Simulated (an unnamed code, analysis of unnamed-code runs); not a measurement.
# Al2ZnS4 (Fd-3m):Al_i (+1), core-level shifts

Aim: core-level binding energies of the atoms next to Al_i in Al2ZnS4 (Fd-3m), against far atoms. Model: a cell of 56 host atoms with 1 Al put in, relaxed beforehand.

Calculated with the unnamed code; plane-wave PAW DFT, PBEsol; single point of a charged defect supercell with a full core hole on one atom; PAW set soft_1.

## (1) Set-up

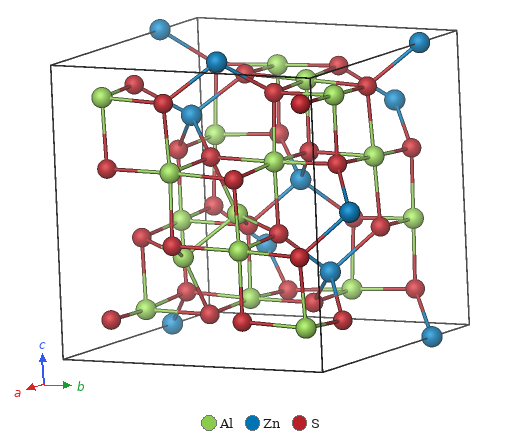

The starting structure, seen slightly off an axis (aluminium green, zinc blue, sulfur red). Some periodic images of atoms are drawn too.

The cell holds 57 atoms: 17 Al, 8 Zn and 32 S. Cell: a = 9.974 Å, b = 9.974 Å, c = 9.974 Å, α = 90.0°, β = 90.0°, γ = 90.0°. It derives from Al2ZnS4 (space group Fd-3m). Nearest the centre at fractional (0.491, 0.250, 0.250): Al57 at 0.99 Å, S33 at 2.20 Å, S43 at 2.27 Å, S47 at 2.28 Å, S25 at 2.35 Å, Al15 at 2.43 Å, Zn17 at 2.60 Å, Al11 at 3.35 Å. The cell carries charge +1.

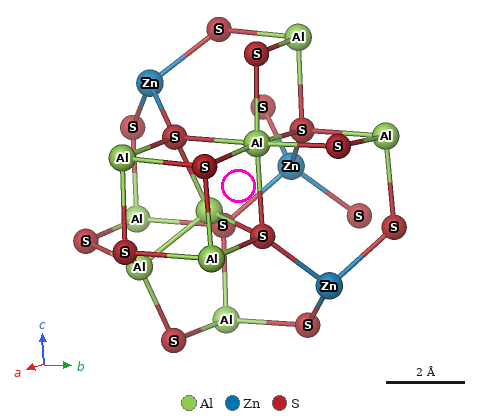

The atoms within 5 Å of the centre. A ring marks the centre wherever it is empty.

The cell's shortest repeat is 10.0 Å.

## (2) A core hole on one atom

The cell is charged (+1), so each hole is a run of its own, at one more unit of charge.

The input, core.qp1.S_a/input.yaml:

```yaml
crystal:
  lattice:
    - [9.97351626, 0.0, 0.0]
    - [0.0, 9.97351626, 0.0]
    - [0.0, 0.0, 9.97351626]
  atoms:
    - { symbol: Al, position: [0.37062768976, 0.37842887608, 0.62802253072] }
    - { symbol: Al, position: [0.37037386381, 0.87317888987, 0.1279232946] }
    - { symbol: Al, position: [0.87424816696, 0.3806489262, 0.12702643354] }
    - { symbol: Al, position: [0.87400709098, 0.87544704627, 0.62683717674] }
    - { symbol: Al, position: [0.3703761308, 0.12739140659, 0.87372142165] }
    - { symbol: Al, position: [0.37063448841, 0.62748398459, 0.37896176643] }
    - { symbol: Al, position: [0.87425267967, 0.12649570814, 0.3811760637] }
    - { symbol: Al, position: [0.87400286708, 0.62629633005, 0.87599137794] }
    - { symbol: Al, position: [0.12230342792, 0.12693823242, 0.62745851256] }
    - { symbol: Al, position: [0.12230067542, 0.62691567918, 0.12746776815] }
    - { symbol: Al, position: [0.69883676281, 0.06319371452, 0.06371114331] }
    - { symbol: Al, position: [0.62232043938, 0.62692129377, 0.62745179653] }
    - { symbol: Al, position: [0.12230348919, 0.37843048951, 0.87597573372] }
    - { symbol: Al, position: [0.12230660676, 0.87543889748, 0.37896153952] }
    - { symbol: Al, position: [0.63048635583, 0.39088989625, 0.39144448836] }
    - { symbol: Al, position: [0.61432294607, 0.86300627623, 0.86354784604] }
    - { symbol: Zn, position: [0.23025982279, 0.26029698059, 0.2608357494] }
    - { symbol: Zn, position: [0.24446669412, 0.74957133095, 0.75010839659] }
    - { symbol: Zn, position: [0.75270860503, 0.25478796248, 0.74465782377] }
    - { symbol: Zn, position: [0.75268965742, 0.74414169696, 0.25532029468] }
    - { symbol: Zn, position: [0.01429538788, -0.00646768231, -0.00593160116] }
    - { symbol: Zn, position: [0.00019507082, 0.50433829237, 0.50486270931] }
    - { symbol: Zn, position: [0.49189624124, -0.00096602946, 0.51031314492] }
    - { symbol: Zn, position: [0.49190622761, 0.50978591122, -0.00041843729] }
    - { symbol: S, position: [0.34727124919, 0.11731897973, 0.11787175773] }
    - { symbol: S, position: [0.37963908946, 0.61766792338, 0.61820593092] }
    - { symbol: S, position: [0.88322588903, 0.11641032025, 0.61845969932] }
    - { symbol: S, position: [0.88321779254, 0.61792926974, 0.11694845429] }
    - { symbol: S, position: [0.36435172005, 0.36684883609, 0.86913734361] }
    - { symbol: S, position: [0.36435505135, 0.86860422885, 0.36738065498] }
    - { symbol: S, position: [0.8663793774, 0.36703639401, 0.36756989919] }
    - { symbol: S, position: [0.86159739235, 0.868070614, 0.86861297294] }
    - { symbol: S, position: [0.38313028635, 0.38567381843, 0.38621195032] }
    - { symbol: S, position: [0.37835232805, 0.8868759908, 0.8874045226] }
    - { symbol: S, position: [0.88026374854, 0.38518110561, 0.88758207854] }
    - { symbol: S, position: [0.88026017155, 0.88704951736, 0.38572834217] }
    - { symbol: S, position: [0.36140322407, 0.1374750839, 0.63645396923] }
    - { symbol: S, position: [0.36140380516, 0.63591009999, 0.13801138815] }
    - { symbol: S, position: [0.8973042594, 0.13650198379, 0.13703054019] }
    - { symbol: S_a, position: [0.86499459412, 0.63622341527, 0.63675662126] }
    - { symbol: S, position: [0.13109389597, 0.36844856963, 0.63689050202] }
    - { symbol: S, position: [0.13223118401, 0.86337165352, 0.13796377616] }
    - { symbol: S, position: [0.63157631653, 0.3968494313, 0.14723267794] }
    - { symbol: S, position: [0.63206607582, 0.86307206084, 0.63097968141] }
    - { symbol: S, position: [0.13223680881, 0.13742674996, 0.86391623941] }
    - { symbol: S, position: [0.13109939271, 0.63635973473, 0.36897424286] }
    - { symbol: S, position: [0.63157365267, 0.14669606758, 0.39739055373] }
    - { symbol: S, position: [0.6320681687, 0.63044546978, 0.86360622766] }
    - { symbol: S, position: [0.11236114061, 0.39044395915, 0.116972032] }
    - { symbol: S, position: [0.11355191774, 0.88543511969, 0.61806294135] }
    - { symbol: S, position: [0.61256363774, 0.39075929403, 0.6239688215] }
    - { symbol: S, position: [0.61304149882, 0.8571312914, 0.1077308944] }
    - { symbol: S, position: [0.11235865773, 0.11643501157, 0.39098512265] }
    - { symbol: S, position: [0.11355224764, 0.6175282366, 0.88596616804] }
    - { symbol: S, position: [0.6130519647, 0.10719215659, 0.857662175] }
    - { symbol: S, position: [0.61256774342, 0.62341975462, 0.39128902269] }
    - { symbol: Al, position: [0.54549270666, 0.19096560272, 0.19150431952] }
total_charge: 2
basis:
  ecutwfc: 420
  xc_grid: 2
hamiltonian:
  xc: pbesol
  pseudopotentials:
    kind: paw
    core_hole: { S_a: "2p" }
    paw: { folder: soft_1 }
    xc_functional: pbe
kpoints:
  mp_grid: { grid: [1, 1, 1] }
magnetization:
  spin_polarized: true
  initial_magnetization: 0
  spin_locking: { lock_magnetization: hard }
scf:
  occupations: { method: fermi_dirac, width: 0.01 }
  max_iter: 80
output: {}
```

Launch:

```
$ dft run input.yaml --threads 4 --pin off --max-ram 7536MiB --backend cpu --events-out ev --progress --plain --runs-dir out
```

Numbers of over 12 decimals in the logs are rounded to 6 here.

The program printed:

```text
[... repeated set-up lines and file paths are left out, and long positions are rounded to six places ...]
Warning: at least one further symmetry operation maps every atom of the structure, as the run holds it, onto an atom to within 2.75e-5 (fractional), and is not used: no operation is sought that the atoms, as the run holds them, miss by more than 2.00e-5, [...]
Engine: dft, aarch64-unknown-linux-gnu
Pseudopotentials: kind: paw
Pseudopotential: Al, paw, valence charge 3, recommended cutoff 420 eV (normal), soft_1/Al.paw
Pseudopotential: Zn, paw, valence charge 12, recommended cutoff 420 eV (normal), soft_1/Zn.paw
Pseudopotential: S, paw, valence charge 6, recommended cutoff 420 eV (normal), soft_1/S.paw
Pseudopotential: S_a, paw, valence charge 7, recommended cutoff 420 eV (normal), soft_1/S.paw, 2p core hole on 1 atom (core spin parallel to the valence's): core energy change +236.762818 eV an atom, in the total energy; [...]
Several datasets of one element share the cell: S, S_a
Functional definition: PBEsol
  exchange = pbesol_x
  correlation = pbesol_c
Crystal: 57 atoms, lattice volume = 992.076 Å³
Basis set: ecut = 420 eV, 19381 PW (Γ), exchange–correlation on 144×144×144 points (8 copies of the dense FFT grid, shifted against one another)
Bands: 226, of which v1, the nominal top of the filled ones, is band 169 counted from 1 (168 counted from 0)
Symmetry: 1 space group operations
Space group: P1 (ITA 1), of the structure as read, at distance tolerance 1.0e-4 Å
k-points: 1
Non-local potential: Al, projectors of the file, l = 0: 2, l = 1: 2, l = 2: 1
Non-local potential: Zn, projectors of the file, l = 0: 2, l = 1: 2, l = 2: 3, l = 3: 1
Non-local potential: S, projectors of the file, l = 0: 2, l = 1: 2, l = 2: 1
Non-local potential: S_a, projectors of the file, l = 0: 2, l = 1: 2, l = 2: 1
PAW form: soft (Blöchl's): semilocal exchange-correlation on the pseudo side does not see the compensation charge
PAW frozen core: Al, regenerated for the run's functional, and the local potential with it (the file was generated under x = pbe(κ = 0.804, μ = 0.219515), c = pbe(β = 0.066725))
PAW frozen core: Zn, regenerated for the run's functional, and the local potential with it (the file was generated under x = pbe(κ = 0.804, μ = 0.219515), c = pbe(β = 0.066725))
PAW frozen core: S, regenerated for the run's functional, and the local potential with it (the file was generated under x = pbe(κ = 0.804, μ = 0.219515), c = pbe(β = 0.066725))
PAW frozen core: S_a, regenerated for the run's functional, and the local potential with it (the file was generated under x = pbe(κ = 0.804, μ = 0.219515), c = pbe(β = 0.066725))
PAW one-centre angular grid: Al, 110 points (default); XC on 64 Gauss nodes
PAW one-centre angular grid: Zn, 590 points (default); XC on 64 Gauss nodes
PAW one-centre angular grid: S, 110 points (default); XC on 64 Gauss nodes
PAW one-centre angular grid: S_a, 110 points (default); XC on its mesh's 2521 points in the sphere
Initial density: superposition of atomic densities (chi_scale 0.1, normalization cell, long waves kept (reshape's long-wave potential 0.12 eV rms))
Initial wavefunctions: pseudopotential atomic-orbital guess
Functional: x = pbesol(κ = 0.804, μ = 0.123457), c = pbesol(β = 0.046)
SCF iter   1: F=—  HF=-63400.848235 eV  |F-HF|=—  |Δ(HF+E_count)|=         —  Δρ=3.14e-2 (↑3.14e-2 ↓3.14e-2)  dr2=3.17e1  dr2_m=1.94e-9  M=0.000 μB ∫|m|=0.000 μB  β_m=0.30  ethr=3.10e-3  ⟨swp⟩=9.0  Hψ=2500  notcnv=0  defer=50
preconditioner: auto → Resta (q_TF=auto, 2.280 Å⁻¹)  ε∞=4.6  [insulator: Δε(μ)=1.783 eV  Ē_g=11.361 eV  σ=0.010 eV  W_gap=1.00  n_scr=202 (ndim 8)  ℏωp=21.7 eV  f_vac=0.000  D(μ)=0.00/eV (n_scr^D=0)  ε∞_Penn≈4.6]
spin=Collinear: Resta preconditioning applied to the charge; magnetization (m = ρ↑ − ρ↓) channel mixes plain (no charge-response kernel on spin).
SCF iter   2: F=—  HF=-63394.190097 eV  |F-HF|=—  |Δ(HF+E_count)|=    6.66e0  Δρ=1.71e-2 (↑1.71e-2 ↓1.71e-2)  dr2=1.15e1  dr2_m=1.97e-3  M=0.000 μB ∫|m|=0.081 μB  β_m=0.47  ethr=3.10e-3  ⟨swp⟩=3.0  Hψ=806  notcnv=0  defer=104
SCF iter   3: F=—  HF=-63390.722454 eV  |F-HF|=—  |Δ(HF+E_count)|=    3.47e0  Δρ=5.89e-3 (↑5.89e-3 ↓5.88e-3)  dr2=1.33e0  dr2_m=1.07e-4  M=0.000 μB ∫|m|=0.095 μB  β_m=0.53  ethr=3.10e-3  ⟨swp⟩=4.0  Hψ=698  notcnv=0  defer=104
SCF iter   4: F=—  HF=-63390.517215 eV  |F-HF|=—  |Δ(HF+E_count)|=   2.05e-1  Δρ=2.75e-3 (↑2.74e-3 ↓2.75e-3)  dr2=1.83e-1  dr2_m=4.30e-6  M=0.000 μB ∫|m|=0.100 μB  β_m=0.76  ethr=3.92e-4  ⟨swp⟩=4.0  Hψ=812  notcnv=0  defer=102
SCF iter   5: F=—  HF=-63390.543093 eV  |F-HF|=—  |Δ(HF+E_count)|=   2.59e-2  Δρ=4.71e-4 (↑4.71e-4 ↓4.56e-4)  dr2=7.12e-3  dr2_m=2.48e-5  M=0.000 μB ∫|m|=0.097 μB  β_m=0.75  ethr=5.40e-5  ⟨swp⟩=3.0  Hψ=642  notcnv=0  defer=102
SCF iter   6: F=—  HF=-63390.544202 eV  |F-HF|=—  |Δ(HF+E_count)|=   1.11e-3  Δρ=2.21e-4 (↑2.21e-4 ↓2.20e-4)  dr2=1.42e-3  dr2_m=2.64e-6  M=0.000 μB ∫|m|=0.099 μB  β_m=0.82  ethr=2.11e-6  ⟨swp⟩=2.0  Hψ=700  notcnv=0  defer=102
SCF iter   7: F=—  HF=-63390.545072 eV  |F-HF|=—  |Δ(HF+E_count)|=   8.70e-4  Δρ=2.10e-4 (↑2.10e-4 ↓2.10e-4)  dr2=1.06e-3  dr2_m=3.20e-7  M=0.000 μB ∫|m|=0.099 μB  β_m=0.71  ethr=4.19e-7  ⟨swp⟩=2.0  Hψ=634  notcnv=0  defer=102
SCF iter   8: F=—  HF=-63390.544897 eV  |F-HF|=—  |Δ(HF+E_count)|=   1.75e-4  Δρ=3.54e-5 (↑3.54e-5 ↓3.53e-5)  dr2=6.27e-5  dr2_m=2.97e-8  M=0.000 μB ∫|m|=0.100 μB  β_m=0.75  ethr=3.12e-7  ⟨swp⟩=2.0  Hψ=628  notcnv=0  defer=102
SCF iter   9: F=—  HF=-63390.545542 eV  |F-HF|=—  |Δ(HF+E_count)|=   6.45e-4  Δρ=2.40e-5 (↑2.39e-5 ↓2.40e-5)  dr2=1.25e-5  dr2_m=3.76e-8  M=0.000 μB ∫|m|=0.100 μB  β_m=0.88  ethr=1.85e-8  ⟨swp⟩=2.0  Hψ=792  notcnv=0  defer=102
SCF iter  10: F=—  HF=-63390.545548 eV  |F-HF|=—  |Δ(HF+E_count)|=   6.15e-6  Δρ=8.46e-6 (↑8.46e-6 ↓8.41e-6)  dr2=1.70e-6  dr2_m=5.74e-10  M=0.000 μB ∫|m|=0.100 μB  β_m=0.77  ethr=3.69e-9  ⟨swp⟩=2.0  Hψ=624  notcnv=0  defer=102
SCF iter  11: F=—  HF=-63390.545548 eV  |F-HF|=—  |Δ(HF+E_count)|=   1.71e-7  Δρ=4.29e-6 (↑4.23e-6 ↓4.29e-6)  dr2=4.18e-7  dr2_m=4.06e-11  M=0.000 μB ∫|m|=0.100 μB  β_m=0.66  ethr=5.02e-10  ⟨swp⟩=2.0  Hψ=708  notcnv=0  defer=102
SCF iter  12: F=-63390.545548 eV  HF=-63390.545548 eV  |F-HF|=6.15e-9  |Δ(HF+E_count)|=   8.30e-8  Δρ=1.09e-6 (↑1.09e-6 ↓1.08e-6)  dr2=4.15e-8  dr2_m=7.31e-12  M=0.000 μB ∫|m|=0.100 μB  ethr=2.96e-11  ⟨swp⟩=2.0  Hψ=1146  notcnv=0
SCF 1 converged in 12 iterations: F = -63390.545548 eV  dr2 = 4.15e-8
  greatest PAW one-centre occupation: 0.984 electrons in one spin orbital (limit 2), on the Zn atom at site 21 (counted from 0), in its partial waves of l = 2
SCF converged after 12 iterations
Stability checked in part: among states of this total moment the steps that led to this state did not find it unstable. No probe was made; neither looks for a lower state of another moment (fixed_total_moment; see scf.lower_state_search)
Magnetization: 0.0000 μB (169.0000 up, 169.0000 down)
Absolute magnetization: 0.0977 μB (∫|ρ↑−ρ↓|, with the PAW one-centre terms)
Spin contamination: 0.0009 ħ² per cell (⟨S²⟩ above its minimum at these occupations)
Per-site moments (μB) at R_I (Å): [(-6.82271380534683e-5, 0.985773), (-1.0008521776919509e-5, 0.977720), (-5.375736792931753e-5, 0.977766), [... 54 left out ...]
Free energy (F): -63390.545548 eV
Harris-Foulkes:  -63390.545548 eV  (|F-HF|=6.15e-9)
Internal energy: -63390.545548 eV  (E = F + TS)
E sigma→0 (E₀):  -63390.545548 eV
Fermi energy:    8.163662 (↑ 8.162633, ↓ 8.164911) eV
--- Per-component energies (eV) ---
  E_band       = 350.913760
  E_kinetic    = 5060.125637
  E_local      = -22317.915549  (includes V_loc(G=0)·N_el)
  E_nonlocal   = 7835.166909
  E_hartree    = 8550.230874
  E_xc         = -4109.830027
  E_vxc        = -3606.150054  (∫ρ·V_xc dr)
  E_paw        = -41553.960719  (= ΣΔE_a)
  E_vpaw       = -3720.762708  (= ΣTr[D̂ρ^β])
  E_aug_tail   = -0.002013  (compensation charges beyond the density's cutoff)
  E_ewald      = -17099.748118
  E_core_change = 245.387459  (= ΣΔE_core)
  E_smearing   = -0.000000  (= −TS)
  E_closure    = -0.000000  (closes the sum)
  E_deformation_potential = 27.257609  (in the stress; not in F)
  Σ components = -63390.545548   (vs F -63390.545548, Δ=0.00e0)
```

Wall time 14 s (4 threads of Arm Neoverse V2, shared host); peak memory 1.5 GiB.

## (3) The other atoms

The same input with the label on another atom. Differences of total energies between atoms of one element are shifts of the binding energy; the hole's own image term cancels, but its interaction with the images of the charged defect depends on where it sits, and is left in.

| atom | shell | distance (Å) | shift from the farthest atom (eV) | time |
| --- | --- | --- | --- | --- |
| Al57 | 2p | 0.99 | -0.92 | 14 s |
| Al15 | 2p | 2.43 | +0.13 | 14 s |
| Al4 | 2p | 6.54 | +0.00 | 13 s |
| S33 | 2p | 2.20 | +0.08 | 17 s |
| S43 | 2p | 2.27 | +0.23 | 15 s |
| S25 | 2p | 2.35 | +0.38 | 14 s |
| S40 | 2p | 6.61 | +0.00 | 14 s |

## (4) Outcome

| Quantity | Value |
| --- | --- |
| shift of Al 2p on Al57, 1.0 Å from the centre | -0.92 eV |
| shift of S 2p on S25, 2.4 Å from the centre | +0.38 eV |
| shift of S 2p on S43, 2.3 Å from the centre | +0.23 eV |
| shift of Al 2p on Al15, 2.4 Å from the centre | +0.13 eV |

**Reading.** The largest shift is -0.92 eV, on Al57: a lower binding energy, as for an atom that has gained charge or whose hole is screened by the defect's electrons. Total-energy differences hold the final-state screening. The far atom is only some ångströms off, so it stands for the bulk roughly; holes see their images. What this leaves open: sampling at the zone centre alone can move energies of charged and open-shell states by tenths of an eV or more in cells of this size; PBEsol makes the gap too small and tends to spread out bound carriers.

[Logs are printed without paths, hosts, clocks, repeated set-up lines and the standing remarks that a program may print on its own settings, such as how far it seeks lower states.]

[Hosts, paths, dates, database ids (printed as entryN), source tags and the programs' standing remarks are cut or masked in the printed files.]

[For some hosts the program warned that the k-mesh of the response run may be too coarse for force constants and the static dielectric constant; such warnings are not shown here.]
